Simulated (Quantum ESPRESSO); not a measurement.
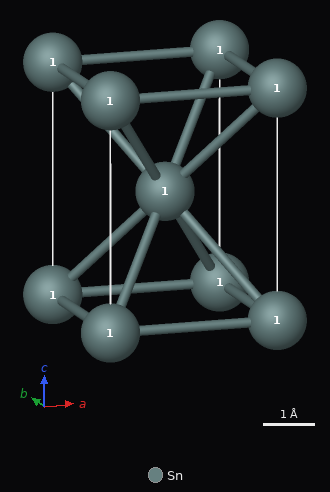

**Figure 1.** The structure as given in the input (ball-and-stick view of the cell 2 times as large as that of the calculation, set on its symmetry axes, seen slightly off an axis; atoms are numbered from 1 in the order of the input). An atom can appear more than once, as a periodic image.

# Band-structure run, with input and output: Sn

- system: Sn (1 atom in the cell)
- method: Kohn-Sham DFT of a periodic cell, PBEsol, spin-orbit coupling, PseudoDojo 0.4 FR PBEsol standard, no spin polarisation (Quantum ESPRESSO 7.5)

The structure derives from a Materials Project entry.

The input
```
&CONTROL
  calculation = 'scf'
  prefix = 'pwscf'
  outdir = './tmp'
  pseudo_dir = './pseudo'
  tprnfor = .true.
  tstress = .true.
  disk_io = 'low'
/
&SYSTEM
  ibrav = 0
  celldm(1) = 8
  nat = 1
  ntyp = 1
  ecutwfc = 72
  nbnd = 26
  occupations = 'smearing'
  smearing = 'fd'
  degauss = 0.00367493
  noncolin = .true.
  lspinorb = .true.
/
&ELECTRONS
  conv_thr = 2d-10
  electron_maxstep = 120
  mixing_beta = 0.5
/
ATOMIC_SPECIES
Sn   118.7100 Sn.upf
CELL_PARAMETERS alat
 -0.4078357316857   0.4194121939251   0.5523532457137
  0.4078357316857  -0.4194121939251   0.5523532457137
  0.4078357316857   0.4194121939251  -0.5523532457137
ATOMIC_POSITIONS crystal
Sn     0.0000000000    0.0000000000    0.0000000000
K_POINTS automatic
11 11 11 0 0 0
```

File bands.in
```
&CONTROL
  calculation = 'bands'
  prefix = 'pwscf'
  outdir = './tmp'
  pseudo_dir = './pseudo'
  disk_io = 'low'
  verbosity = 'high'
/
&SYSTEM
  ibrav = 0
  celldm(1) = 8
  nat = 1
  ntyp = 1
  ecutwfc = 72
  nbnd = 26
  occupations = 'smearing'
  smearing = 'fd'
  degauss = 0.00367493
  noncolin = .true.
  lspinorb = .true.
/
&ELECTRONS
  conv_thr = 1d-08
  electron_maxstep = 120
  mixing_beta = 0.5
  diago_full_acc = .true.
  startingwfc = 'random'
/
ATOMIC_SPECIES
Sn   118.7100 Sn.upf
CELL_PARAMETERS alat
 -0.4078357316857   0.4194121939251   0.5523532457137
  0.4078357316857  -0.4194121939251   0.5523532457137
  0.4078357316857   0.4194121939251  -0.5523532457137
ATOMIC_POSITIONS crystal
Sn     0.0000000000    0.0000000000    0.0000000000
K_POINTS crystal
60
 0.0000000000  0.0000000000  0.0000000000 1
-0.0551848570  0.0551848570  0.0551848570 1
-0.1103697140  0.1103697140  0.1103697140 1
-0.1655545709  0.1655545709  0.1655545709 1
-0.2207394279  0.2207394279  0.2207394279 1
-0.2759242849  0.2759242849  0.2759242849 1
-0.3311091419  0.3311091419  0.3311091419 1
-0.3862939988  0.3862939988  0.3862939988 1
-0.2804352521  0.2804352521  0.4921527456 1
-0.1869568348  0.1869568348  0.4947684970 1
-0.0934784174  0.0934784174  0.4973842485 1
 0.0000000000  0.0000000000  0.5000000000 1
 0.0833333333  0.0833333333  0.4166666667 1
 0.1666666667  0.1666666667  0.3333333333 1
 0.2500000000  0.2500000000  0.2500000000 1
 0.1875000000  0.3125000000  0.1875000000 1
 0.1250000000  0.3750000000  0.1250000000 1
 0.0625000000  0.4375000000  0.0625000000 1
 0.0000000000  0.5000000000  0.0000000000 1
 0.0965734997  0.5284265003 -0.0965734997 1
 0.1931469994  0.5568530006 -0.1931469994 1
 0.2897204991  0.5852795009 -0.2897204991 1
 0.3862939988  0.6137060012 -0.3862939988 1
 0.4431469994  0.5568530006 -0.4431469994 1
 0.5000000000  0.5000000000 -0.5000000000 1
 0.4375000000  0.4375000000 -0.4375000000 1
 0.3750000000  0.3750000000 -0.3750000000 1
 0.3125000000  0.3125000000 -0.3125000000 1
 0.2500000000  0.2500000000 -0.2500000000 1
 0.1875000000  0.1875000000 -0.1875000000 1
 0.1250000000  0.1250000000 -0.1250000000 1
 0.0625000000  0.0625000000 -0.0625000000 1
 0.0000000000  0.0000000000  0.0000000000 1
 0.0437934726 -0.0437934726  0.0437934726 1
 0.0875869452 -0.0875869452  0.0875869452 1
 0.1313804178 -0.1313804178  0.1313804178 1
 0.1751738903 -0.1751738903  0.1751738903 1
 0.2189673629 -0.2189673629  0.2189673629 1
 0.2627608355 -0.2627608355  0.2627608355 1
 0.3065543081 -0.3065543081  0.3065543081 1
 0.3503477807 -0.3503477807  0.3503477807 1
 0.3941412533 -0.3941412533  0.3941412533 1
 0.4153130026 -0.3153130026  0.3153130026 1
 0.4364847520 -0.2364847520  0.2364847520 1
 0.4576565013 -0.1576565013  0.1576565013 1
 0.4788282507 -0.0788282507  0.0788282507 1
 0.5000000000  0.0000000000  0.0000000000 1
 0.4642857143  0.0357142857  0.0357142857 1
 0.4285714286  0.0714285714  0.0714285714 1
 0.3928571429  0.1071428571  0.1071428571 1
 0.3571428571  0.1428571429  0.1428571429 1
 0.3214285714  0.1785714286  0.1785714286 1
 0.2857142857  0.2142857143  0.2142857143 1
 0.2500000000  0.2500000000  0.2500000000 1
 0.2804352521 -0.2804352521  0.5078472544 1
 0.3372882527 -0.3372882527  0.4509942539 1
 0.3941412533 -0.3941412533  0.3941412533 1
 0.6058587467  0.3941412533 -0.3941412533 1
 0.5529293734  0.4470706266 -0.4470706266 1
 0.5000000000  0.5000000000 -0.5000000000 1
```

Hardware: 2 threads of Intel Xeon @ 2.50GHz (Skylake/Cascade Lake), 189 GiB of memory available, shared host.

Launched with:
```bash
OMP_NUM_THREADS=1 mpirun -n 2 pw.x -nk 2 -in pw.in > pw.out
OMP_NUM_THREADS=1 mpirun -n 2 pw.x -nk 2 -in bands.in > bands.out
```

Log
```
This program is part of the open-source Quantum ESPRESSO suite
     for quantum simulation of materials; please cite
         "P. Giannozzi et al., J. Phys.:Condens. Matter 21 395502 (2009);
         "P. Giannozzi et al., J. Phys.:Condens. Matter 29 465901 (2017);
         "P. Giannozzi et al., J. Chem. Phys. 152 154105 (2020);
          URL
     in publications or presentations arising from this work. More details at

     Message from routine setup:
     using ibrav=0 with symmetry is DISCOURAGED, use correct ibrav instead

     K-points division:     npool     =       2
     Subspace diagonalization in iterative solution of the eigenvalue problem:
     a serial algorithm will be used

     G-vector sticks info
     --------------------
     sticks:   dense  smooth     PW     G-vecs:    dense   smooth      PW
     Sum         947     947    303                15993    15993    2823

     Using Slab Decomposition

     bravais-lattice index     =            0
     lattice parameter (alat)  =       8.0000  a.u.
     unit-cell volume          =     193.4965 (a.u.)^3
     number of atoms/cell      =            1
     number of atomic types    =            1
     number of electrons       =        14.00
     number of Kohn-Sham states=           26
     kinetic-energy cutoff     =      72.0000  Ry
     charge density cutoff     =     288.0000  Ry
     scf convergence threshold =      2.0E-10
     mixing beta               =       0.5000
     number of iterations used =            8  plain     mixing
     Exchange-correlation= PBESOL
                           (   1   4  10   8   0   0   0)
     Non magnetic calculation with spin-orbit

     celldm(1)=   8.000000  celldm(2)=   0.000000  celldm(3)=   0.000000
     celldm(4)=   0.000000  celldm(5)=   0.000000  celldm(6)=   0.000000

     crystal axes: (cart. coord. in units of alat)
               a(1) = (  -0.407836   0.419412   0.552353 )
               a(2) = (   0.407836  -0.419412   0.552353 )
               a(3) = (   0.407836   0.419412  -0.552353 )

     reciprocal axes: (cart. coord. in units 2 pi/alat)
               b(1) = ( -0.000000  1.192145  0.905218 )
               b(2) = (  1.225984 -0.000000  0.905218 )
               b(3) = (  1.225984  1.192145  0.000000 )

     PseudoPot. # 1 for Sn read from file:
     Sn.upf
     Pseudo is Norm-conserving + core correction, Zval = 14.0
     Generated using ONCVPSP code by D. R. Hamann
     Using radial grid of 1648 points, 10 beta functions with:
                l(1) =   0
                l(2) =   0
                l(3) =   1
                l(4) =   1
                l(5) =   1
                l(6) =   1
                l(7) =   2
                l(8) =   2
                l(9) =   2
               l(10) =   2

     atomic species   valence    mass     pseudopotential
     Sn               14.00   118.71000     Sn( 1.00)

      8 Sym. Ops., with inversion, found

   Cartesian axes

     site n.     atom                  positions (alat units)
         1        Sn     tau(   1) = (   0.0000000   0.0000000   0.0000000  )

     number of k points=   216  Fermi-Dirac smearing, width (Ry)=  0.0037

     Number of k-points >= 100: set verbosity='high' to print them.

     Dense  grid:    15993 G-vectors     FFT dimensions: (  36,  36,  36)

     Initial potential from superposition of free atoms

     starting charge      13.9986, renormalised to      14.0000
     Starting wfcs are   18 randomized atomic wfcs +    8 random wfcs

     Self-consistent Calculation

     iteration #  1     ecut=    72.00 Ry     beta= 0.50
     Davidson diagonalization with overlap
     ethr =  1.00E-02,  avg # of iterations =  4.4

     Threshold (ethr) on eigenvalues was too large:
     Diagonalizing with lowered threshold

     Davidson diagonalization with overlap
     ethr =  2.00E-05,  avg # of iterations =  6.3

     total energy              =    -157.18234703 Ry
     estimated scf accuracy    <       0.00279362 Ry

     iteration #  2     ecut=    72.00 Ry     beta= 0.50
     Davidson diagonalization with overlap
     ethr =  2.00E-05,  avg # of iterations =  1.0

     total energy              =    -157.18255337 Ry
     estimated scf accuracy    <       0.00029800 Ry

     iteration #  3     ecut=    72.00 Ry     beta= 0.50
     Davidson diagonalization with overlap
     ethr =  2.13E-06,  avg # of iterations =  2.9

     total energy              =    -157.18257239 Ry
     estimated scf accuracy    <       0.00002567 Ry

     iteration #  4     ecut=    72.00 Ry     beta= 0.50
     Davidson diagonalization with overlap
     ethr =  1.83E-07,  avg # of iterations =  1.0

     total energy              =    -157.18257400 Ry
     estimated scf accuracy    <       0.00000054 Ry

     iteration #  5     ecut=    72.00 Ry     beta= 0.50
     Davidson diagonalization with overlap
     ethr =  3.87E-09,  avg # of iterations =  2.9

     total energy              =    -157.18257418 Ry
     estimated scf accuracy    <       0.00000004 Ry

     iteration #  6     ecut=    72.00 Ry     beta= 0.50
     Davidson diagonalization with overlap
     ethr =  2.55E-10,  avg # of iterations =  2.0

     total energy              =    -157.18257418 Ry
     estimated scf accuracy    <          5.3E-09 Ry

     iteration #  7     ecut=    72.00 Ry     beta= 0.50
     Davidson diagonalization with overlap
     ethr =  3.78E-11,  avg # of iterations =  2.0

     End of self-consistent calculation

     Number of k-points >= 100: set verbosity='high' to print the bands.

     the Fermi energy is    10.2584 ev

!    total energy              =    -157.18257418 Ry
     estimated scf accuracy    <          1.4E-10 Ry
     smearing contrib. (-TS)   =      -0.00025544 Ry
     internal energy E=F+TS    =    -157.18231874 Ry

     The total energy is F=E-TS. E is the sum of the following terms:
     one-electron contribution =     -50.08358416 Ry
     hartree contribution      =      34.30954153 Ry
     xc contribution           =     -43.54345426 Ry
     ewald contribution        =     -97.86482185 Ry

     convergence has been achieved in   7 iterations

     Forces acting on atoms (cartesian axes, Ry/au):

     atom    1 type  1   force =     0.00000000    0.00000000    0.00000000

     Total force =     0.000000     Total SCF correction =     0.000000

     Computing stress (Cartesian axis) and pressure

          total   stress  (Ry/bohr**3)                   (kbar)     P=      -35.30
  -0.00019618  -0.00000000  -0.00000000          -28.86       -0.00       -0.00
  -0.00000000  -0.00030845  -0.00000000           -0.00      -45.38       -0.00
  -0.00000000  -0.00000000  -0.00021531           -0.00       -0.00      -31.67

=------------------------------------------------------------------------------=
   JOB DONE.
=------------------------------------------------------------------------------=
```

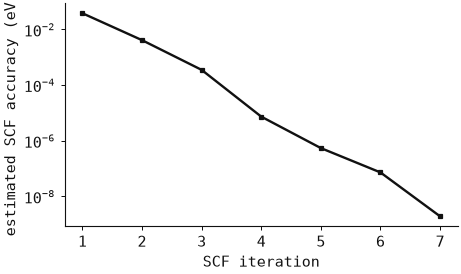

**Figure 2.** Convergence of the self-consistent field: estimated SCF accuracy against the iteration. The field takes 7 iterations in all.

Key numbers

- outcome: converged
- space group (tolerance 0.01 Å): Immm (71)
- electrons treated: 14
- free energy: −2138.5779 eV
- Fermi energy: 10.258 eV
- gap on the k-point mesh: none (metallic)
- pressure: −3.53 GPa
- largest force (length of the vector): under 0.001 eV/Å
- wall time: 6.7 min (CPU time 13 min)
- peak memory: 0.52 GiB
